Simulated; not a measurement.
# MoSe2/WSe2: short-period superlattices, part 3 of 3

Wanted: band edges and complex bands along the stacking of MoSe2/WSe2. The crystals are MoSe2 2H layers and WSe2 2H layers, on a common net of side 3.3 Å (+0.0 % and +0.0 % against typed lattice constants near PBE's). Layer spacings come from each crystal relaxed along the normal on that net, and the joins take the mean spacing. The stacks are then relaxed. The first steps treat the bulk crystals alone.

PBE+D3(BJ) DFT, plane waves, PAW files (the session's first sound run).

So far, gap on path (eV): step 3 (the bulk crystal and its band edges, crystal MoSe2 2H layers) 0.722; step 5 (band edges, crystal WSe2 2H layers) 0.864; step 7 (band edges of the superlattice, atomic layers of each crystal 6×6) 0.753; step 10 (band edges of the superlattice, atomic layers of each crystal 12×12) 0.704; step 13 (band edges of the superlattice, atomic layers of each crystal 18×18) 0.676.

### Step 14. Minibands and complex bands along the stacking, atomic layers of each crystal 18×18 (continued)

Lower lead, k parallel (0, 0); values up to 0.2359 1/Å, a degenerate pair printed once or twice; energies at which all values exceed this have no row. The Im kz of the slowest decaying states by energy, zero at the highest filled level on the SCF mesh:

```tsv
energy (eV)	Im kz of the slowest decaying states (Å⁻¹)
-1.500	-
-1.400	-
-1.250	-
-1.150	0.0205
-1.000	0.0366
-0.900	0.0292
-0.800	0.00736
-0.650	-
-0.550	-
-0.450	-
-0.300	-
-0.200	-
-0.050	0.0578
0.000	0.0335
0.050	0.198
```

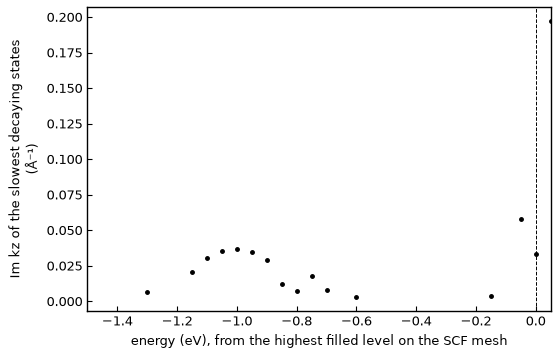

Im kz of the slowest decaying states, plotted against energy.

### Step 15. Relaxing the interfaces, stack MoSe2 24 / WSe2 24, atomic layers of each crystal 24×24

This step: PBE+D3(BJ) DFT, plane waves, PAW files.

System of this step: MoSe2 (24) / WSe2 (24). The cell holds 48 atoms: 32 Se, 8 Mo and 8 W. Its edges and angles: a = 3.300 Å, b = 3.300 Å, c = 101.842 Å, α = 90.0°, β = 90.0°, γ = 120.0°. Regions: 0: MoSe2, 24 atoms (16 Se and 8 Mo); 1: WSe2, 24 atoms (16 Se and 8 W). The structure's axis is c.

The input, input.yaml:

```yaml
crystal:
  lattice:
    - [3.3, 0.0, 0.0]
    - [-1.65, 2.8578838325, 0.0]
    - [0.0, 0.0, 101.8416297184]
  atoms:
    - { symbol: Se, position: [0.3333333333, 0.6666666667, 0.0] }
    - { symbol: Mo, position: [0.0, 0.0, 0.0163598578] }
    - { symbol: Se, position: [0.3333333333, 0.6666666667, 0.0327197156] }
    - { symbol: Se, position: [0.0, 0.0, 0.0623490822] }
    - { symbol: Mo, position: [0.3333333333, 0.6666666667, 0.07870894] }
    - { symbol: Se, position: [0.0, 0.0, 0.0950687978] }
    - { symbol: Se, position: [0.3333333333, 0.6666666667, 0.1246981644] }
    - { symbol: Mo, position: [0.0, 0.0, 0.1410580222] }
[... 36 atom lines left out ...]
    - { symbol: Se, position: [0.3333333333, 0.6666666667, 0.9076722128] }
    - { symbol: Se, position: [0.0, 0.0, 0.9373965851] }
    - { symbol: W, position: [0.3333333333, 0.6666666667, 0.9538598578] }
    - { symbol: Se, position: [0.0, 0.0, 0.9703231306] }
kpoints:
  mp_grid: { grid: [8, 8, 2] }
scf:
  occupations: { method: fixed }
  max_iter: 120
hamiltonian:
  xc: pbe
  dispersion: d3bj
output:
  eigenvalues: false
  forces: true
relax:
  f_tol: 0.02
  max_steps: 40
```

Started as:

```
> dft run input.yaml --threads 8 --pin off --max-ram 20480MiB --backend cpu --events-out ev --progress --plain --runs-dir out
```

Wall time 5.4 min (8 threads of Arm Neoverse N1, shared host); peak memory 15 GiB.

No atom moved by 0.005 Å in the relaxation.

The largest force component on a free atom ends at 0.0077 eV/Å.

### Step 16. Band edges of the superlattice, atomic layers of each crystal 24×24

This step: PBE DFT, plane waves, PAW files.

Changes to input.yaml since step 15:

```diff
@@ -56,2 +56,3 @@
   mp_grid: { grid: [8, 8, 2] }
+  band_path: { path: [VBM, CBM], npoints: 24 }
 scf:
@@ -61,8 +62,6 @@
   xc: pbe
-  dispersion: d3bj
 output:
-  eigenvalues: false
-  forces: true
-relax:
-  f_tol: 0.02
-  max_steps: 40
+  eigenvalues: true
+  write_potential: true
+  write_density: true
+  volumetric_format: npy
```

Run time: 40 min. Hardware: 8 threads; peak memory 17 GiB.

The run was cut off at the time limit after its SCF cycle had converged; no result of it is taken.

### Step 17. Relaxation, stack MoSe2 30 / WSe2 30, atomic layers of each crystal 30×30

This step: PBE+D3(BJ) DFT, plane waves, PAW files.

System of this step: MoSe2 (30) / WSe2 (30). The cell holds 60 atoms: 40 Se, 10 Mo and 10 W. Its edges and angles: a = 3.300 Å, b = 3.300 Å, c = 127.302 Å, α = 90.0°, β = 90.0°, γ = 120.0°. Regions: 0: MoSe2, 30 atoms (20 Se and 10 Mo); 1: WSe2, 30 atoms (20 Se and 10 W). The structure's axis is c.

The input, input.yaml:

```yaml
crystal:
  lattice:
    - [3.3, 0.0, 0.0]
    - [-1.65, 2.8578838325, 0.0]
    - [0.0, 0.0, 127.302037148]
  atoms:
    - { symbol: Se, position: [0.3333333333, 0.6666666667, 0.0] }
    - { symbol: Mo, position: [0.0, 0.0, 0.0130878863] }
    - { symbol: Se, position: [0.3333333333, 0.6666666667, 0.0261757725] }
    - { symbol: Se, position: [0.0, 0.0, 0.0498792658] }
    - { symbol: Mo, position: [0.3333333333, 0.6666666667, 0.062967152] }
    - { symbol: Se, position: [0.0, 0.0, 0.0760550383] }
    - { symbol: Se, position: [0.3333333333, 0.6666666667, 0.0997585315] }
    - { symbol: Mo, position: [0.0, 0.0, 0.1128464178] }
[... 48 atom lines left out ...]
    - { symbol: Se, position: [0.3333333333, 0.6666666667, 0.9261377702] }
    - { symbol: Se, position: [0.0, 0.0, 0.9499172681] }
    - { symbol: W, position: [0.3333333333, 0.6666666667, 0.9630878863] }
    - { symbol: Se, position: [0.0, 0.0, 0.9762585045] }
kpoints:
  mp_grid: { grid: [8, 8, 2] }
scf:
  occupations: { method: fixed }
  max_iter: 120
hamiltonian:
  xc: pbe
  dispersion: d3bj
output:
  eigenvalues: false
  forces: true
relax:
  f_tol: 0.02
  max_steps: 40
```

Elapsed: 11 min, on 8 threads; peak memory 15 GiB; 85 min of CPU time.

The largest force component on a free atom ends at 0.0077 eV/Å.

### Step 18. Band edges of the superlattice, atomic layers of each crystal 30×30

This step: PBE DFT, plane waves, PAW files.

Changes to input.yaml since step 17:

```diff
@@ -68,2 +68,3 @@
   mp_grid: { grid: [8, 8, 2] }
+  band_path: { path: [VBM, CBM], npoints: 24 }
 scf:
@@ -73,8 +74,6 @@
   xc: pbe
-  dispersion: d3bj
 output:
-  eigenvalues: false
-  forces: true
-relax:
-  f_tol: 0.02
-  max_steps: 40
+  eigenvalues: true
+  write_potential: true
+  write_density: true
+  volumetric_format: npy
```

It took 47 min on 8 threads; peak memory 17 GiB.

The run was cut off at the time limit after its SCF cycle had converged; no result of it is taken.

### Step 19. What came out

```json
{"gap, 6+6 layers": "0.753 eV", "gap, 12+12 layers": "0.704 eV", "gap, 18+18 layers": "0.676 eV", "least decay at +0.45 eV, listed points, 6+6 layers": "0.177 Å⁻¹"}
```

The gap is smallest for 18+18 layers and largest for 6+6, a spread of 0.078 eV (0.676 to 0.753 eV). Both layers differ between these two. A semilocal functional narrows gaps.

Computed beside measured:

| quantity | measured | PBE |
| --- | --- | --- |
| band gap (least gap) (eV) | 1.16 | 0.72 (-0.44 eV) |

Measured values from arxiv:2208.02505 (2022).

Verdict: The band gap is off by -0.44 eV: a clear miss. Local and semilocal functionals usually give gaps below the measured ones. An optical gap can lie under the band gap by the exciton's binding. Zero-point and thermal motion shift the measured gap.

[Logs are printed without paths, hosts, clocks, repeated set-up lines and the standing remarks that a program may print on its own settings, such as how far it seeks lower states.]

[Hosts, paths, dates, database ids (printed as entryN), source tags and the programs' standing remarks are cut or masked in the printed files.]
